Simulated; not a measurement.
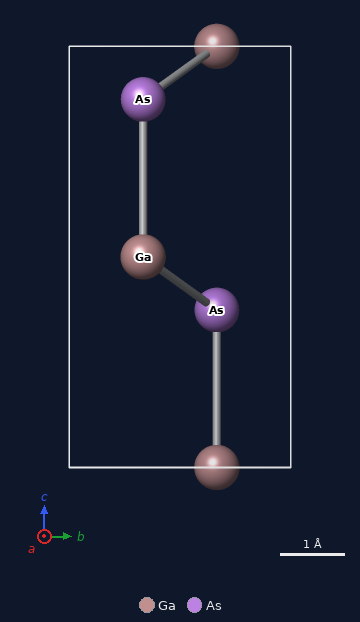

Fig. 1: The structure (ball-and-stick view of the cell of the calculation, along the a axis).

**Single-point calculation of GaAs**

GaAs (P6₃mc, 4 atoms in the cell), computed with DFT LDA, scalar-relativistic, plane waves, PAW, no spin polarisation.

The structure derives from a Materials Project entry.

The input
```yaml
crystal:
  lattice:
    - [3.9935904432, 0.0, 0.0]
    - [-1.9967952216, 3.4585507761, 0.0]
    - [0.0, 0.0, 6.58610919]
  atoms:
    - { symbol: Ga, position: [0.33333333, 0.66666667, 0.9999841] }
    - { symbol: Ga, position: [0.66666667, 0.33333333, 0.4999841] }
    - { symbol: As, position: [0.33333333, 0.66666667, 0.3740159] }
    - { symbol: As, position: [0.66666667, 0.33333333, 0.8740159] }
basis:
  ecutwfc: 420
kpoints:
  mp_grid: { grid: [6, 6, 4] }
hamiltonian:
  xc: lda
scf:
  occupations: { method: gaussian, width: 0.1 }
output:
  forces: true
  stress: true
  eigenvalues: true
```

Launched with:
```bash
dft run input.yaml --threads 1 --pin off --max-ram 3072MiB --backend cpu --events-out ev --progress --plain --runs-dir out
```

Output
```
Engine: dft, aarch64-unknown-linux-gnu
Pseudopotentials: kind: paw
Pseudopotential: Ga, paw, valence charge 13, recommended cutoff 420 eV (normal), Ga.paw
Pseudopotential: As, paw, valence charge 15, recommended cutoff 420 eV (normal), As.paw
Functional definition: SPW92
  exchange = slater_x
  correlation = pw_c
Crystal: 4 atoms, lattice volume = 90.968 Å³
Basis set: ecut = 420 eV, 1763 PW (Γ)
Bands: 34, of which v1, the nominal top of the filled ones, is band 28 counted from 1 (27 counted from 0)
Symmetry: 12 space group operations
Space group: P63mc (ITA 186), of the structure as read, at distance tolerance 4.5e-5 Å
k-points: 21 of 144 (time reversal used)
Non-local potential: Ga, projectors of the file, l = 0: 2, l = 1: 2, l = 2: 3, l = 3: 1
Non-local potential: As, projectors of the file, l = 0: 2, l = 1: 2, l = 2: 3, l = 3: 1
PAW form: soft (Blöchl's): semilocal exchange-correlation on the pseudo side does not see the compensation charge
PAW frozen core: Ga, regenerated for the run's functional, and the local potential with it (the file was generated under x = pbe(κ = 0.804, μ = 0.2195149727645171), c = pbe(β = 0.06672455060314922))
PAW frozen core: As, regenerated for the run's functional, and the local potential with it (the file was generated under x = pbe(κ = 0.804, μ = 0.2195149727645171), c = pbe(β = 0.06672455060314922))
PAW one-centre angular grid: Ga, 590 points (default); XC on 64 Gauss nodes
PAW one-centre angular grid: As, 590 points (default); XC on 64 Gauss nodes
Initial density: superposition of atomic densities (neutral atoms: chi_scale 0, normalization atom), corrected by the library's trained network
Initial wavefunctions: pseudopotential atomic-orbital guess
Functional: x = slater, c = lda
SCF iter   1: F=—  HF=-16962.505073 eV  |F-HF|=—  |Δ(HF+E_count)|=         —  Δρ=4.66e-3  dr2=1.22e-2  ethr=1.77e-3  ⟨swp⟩=5.6  Hψ=2729  notcnv=0
preconditioner: auto → Resta (q_TF=auto, 2.516 Å⁻¹)  ε∞=3.6  [insulator: Δε(μ)=0.216 eV  Ē_g=14.602 eV  σ=0.100 eV  W_gap=0.87  n_scr=22 (ndim 8)  ℏωp=23.4 eV  f_vac=0.083  D(μ)=0.07/eV (n_scr^D=0)  ε∞_Penn≈3.6]
SCF iter   2: F=—  HF=-16962.499119 eV  |F-HF|=—  |Δ(HF+E_count)|=   5.95e-3  Δρ=2.65e-3  dr2=3.09e-3  ethr=2.18e-5  ⟨swp⟩=2.0  Hψ=1470  notcnv=0
SCF iter   3: F=—  HF=-16962.498732 eV  |F-HF|=—  |Δ(HF+E_count)|=   3.86e-4  Δρ=5.43e-4  dr2=2.43e-4  ethr=5.53e-6  ⟨swp⟩=2.0  Hψ=893  notcnv=0
SCF iter   4: F=—  HF=-16962.498643 eV  |F-HF|=—  |Δ(HF+E_count)|=   8.95e-5  Δρ=2.26e-4  dr2=3.65e-5  ethr=4.34e-7  ⟨swp⟩=2.0  Hψ=1061  notcnv=0  defer=2
SCF iter   5: F=—  HF=-16962.498629 eV  |F-HF|=—  |Δ(HF+E_count)|=   1.35e-5  Δρ=7.28e-5  dr2=5.78e-6  ethr=6.51e-8  ⟨swp⟩=2.0  Hψ=901  notcnv=0  defer=2
SCF iter   6: F=—  HF=-16962.498631 eV  |F-HF|=—  |Δ(HF+E_count)|=   1.26e-6  Δρ=1.15e-5  dr2=1.80e-7  ethr=1.03e-8  ⟨swp⟩=2.0  Hψ=809  notcnv=0  defer=2
SCF iter   7: F=-16962.498631 eV  HF=-16962.498631 eV  |F-HF|=1.94e-9  |Δ(HF+E_count)|=   6.81e-8  Δρ=1.91e-6  dr2=3.60e-9  ethr=1.79e-10  ⟨swp⟩=7.3  Hψ=2800  notcnv=0
SCF 1 converged in 7 iterations: F = -16962.498631 eV  dr2 = 3.60e-9
  greatest PAW one-centre occupation: 0.999 electrons in one spin orbital (limit 2), on the As atom at site 2 (counted from 0), in its partial waves of l = 2
SCF converged after 7 iterations
Free energy (F): -16962.498631 eV
Harris-Foulkes:  -16962.498631 eV  (|F-HF|=1.94e-9)
Internal energy: -16962.498368 eV  (E = F + TS)
E sigma→0 (E₀):  -16962.498499 eV
Entropy (-TS):   -0.000263 eV (-0.066 meV/atom)
Fermi energy:    8.011769 eV
--- Per-component energies (eV) ---
  E_band       = -651.762265
  E_kinetic    = 440.121879
  E_local      = -7888.392111  (includes V_loc(G=0)·N_el)
  E_nonlocal   = -476.944458
  E_hartree    = 3962.679604
  E_xc         = -295.528702
  E_vxc        = -276.396734  (∫ρ·V_xc dr)
  E_paw        = -7333.895041  (= ΣΔE_a)
  E_vpaw       = -375.511553  (= ΣTr[D̂ρ^β])
  E_aug_tail   = -0.000259  (compensation charges beyond the density's cutoff)
  E_ewald      = -5378.146699
  E_core_change = 7.607420  (= ΣΔE_core)
  E_smearing   = -0.000263  (= −TS)
  E_closure    = -0.000000  (closes the sum)
  Σ components = -16962.498631   (vs F -16962.498631, Δ=0.00e0)
--- Forces (eV/Å), atoms counted from 1 ---
  atom   1  Ga     0.00000000    -0.00000000     0.00042813
  atom   2  Ga    -0.00000000     0.00000000     0.00042813
  atom   3  As     0.00000000    -0.00000000    -0.00042760
  atom   4  As     0.00000000     0.00000000    -0.00042760
  max |Σ_I F_I| component: 1.05e-6 eV/Å
--- Stress (GPa, compression-positive) ---
       -2.278493       0.000000       0.000000
        0.000000      -2.278493      -0.000000
       -0.000000       0.000000      -2.525951
  P = ⅓ Tr σ = -2.3610 GPa (-23.610 kbar)
--- Band table (eV; the first three rows and the last of 21) ---
  k-point 0: bands = ["-27.4962", "-27.4960", "-27.4918", "-27.4918", "-27.4912", "-27.4912", "-27.4826", "-27.4826", "-27.4821", "-27.4821", "-7.1926", "-7.1166", "-7.1123", "-7.1123", "-7.0998", "-7.0998", "-7.0458", "-7.0458", "-7.0340", "-7.0340", "-4.9601", "-3.2403", "1.1190", "6.6323", "6.6323", "7.6905", "7.8806", "7.8806", "8.1196", "8.4334", "11.3112", "11.3112", "11.6709", "13.2254"]
  k-point 1: bands = ["-27.4962", "-27.4961", "-27.4917", "-27.4917", "-27.4913", "-27.4913", "-27.4825", "-27.4825", "-27.4822", "-27.4822", "-7.1823", "-7.1287", "-7.1108", "-7.1108", "-7.1020", "-7.1020", "-7.0438", "-7.0438", "-7.0354", "-7.0354", "-4.7824", "-3.6179", "1.8500", "5.6717", "6.7776", "6.7776", "7.6443", "7.6443", "8.6289", "9.4708", "11.5474", "11.5474", "11.7729", "12.8415"]
  k-point 2: bands = ["-27.4961", "-27.4961", "-27.4915", "-27.4915", "-27.4915", "-27.4915", "-27.4823", "-27.4823", "-27.4823", "-27.4823", "-7.1563", "-7.1563", "-7.1067", "-7.1067", "-7.1067", "-7.1067", "-7.0393", "-7.0393", "-7.0393", "-7.0393", "-4.2845", "-4.2845", "3.5497", "3.5497", "7.1689", "7.1689", "7.1689", "7.1689", "9.1624", "9.1624", "12.1317", "12.1317", "12.1317", "12.1317"]
  k-point 20: bands = ["-27.4954", "-27.4954", "-27.4915", "-27.4915", "-27.4913", "-27.4913", "-27.4819", "-27.4819", "-27.4819", "-27.4819", "-7.2054", "-7.2054", "-7.0859", "-7.0859", "-7.0844", "-7.0844", "-7.0427", "-7.0427", "-7.0423", "-7.0423", "-2.6409", "-2.6409", "1.0912", "1.0912", "4.0063", "4.0063", "6.1275", "6.1275", "9.8171", "9.8171", "12.5082", "12.5082", "13.9980", "13.9980"]
```

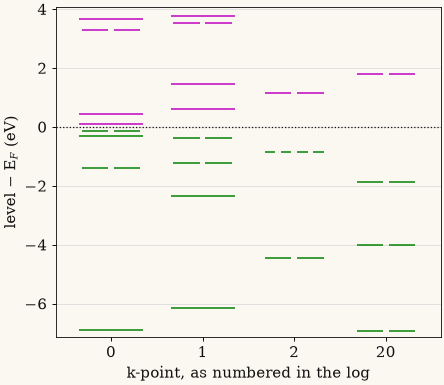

Fig. 2: Kohn–Sham levels near the Fermi level (dotted) at the few k-points that the log prints; levels within 0.02 eV of each other stand side by side. Among these points the highest filled and lowest empty levels are 0.24 eV apart, which is the gap on the mesh.

Results in brief

| quantity | value |
| --- | --- |
| outcome | converged |
| space group (tolerance 0.01 Å) | P6₃mc (186) |
| electrons treated | 56 |
| free energy | −16962.4986 eV |
| Fermi energy | 8.012 eV |
| gap on the k-point mesh | 0.24 eV |
| pressure | −2.36 GPa |
| largest force (length of the vector) | under 0.001 eV/Å |
| hardware | 1 thread of Arm Neoverse V1, 24 GiB of memory available, shared host |
| wall time | 5.3 s |
| peak memory | 0.32 GiB |
